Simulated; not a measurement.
# ZrS₂: which phonons feel the volume

ZrS₂ in the trigonal space group P3̄m1, with a = 3.628 Å and c = 5.885 Å. Phonons computed with PBEsol by linear response on a 3 × 3 × 2 mesh of wavevectors (a plane-wave cutoff of 420 eV and 9 × 9 × 6 k-points).

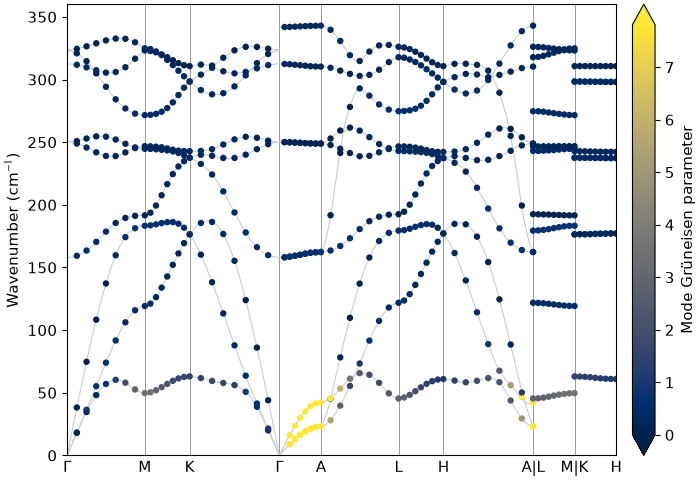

The Grüneisen parameter of a mode, −d ln ω / d ln V, tells how its frequency responds to a change of volume; here it comes from phonons at 98.5 and 101.5 % of the volume. Apart from Γ itself it runs on this path from −0.52 (between A and L, about 25 % of the way from A, 241 cm⁻¹) to 11.13 (at A, 42.3 cm⁻¹).

Its layers are held together partly by dispersion forces, which PBEsol leaves out, so spacings and soft modes between them are uncertain.

Cost of the run (DFPT phonons, PBEsol, ZrS2, 3 atoms, k-mesh 9×9×6, cutoff 420 eV, q-mesh 3×3×2): 11 s of wall time on 1 × NVIDIA GB200 (shared by up to 2 runs) with 18 threads of Arm Neoverse V2, shared host.
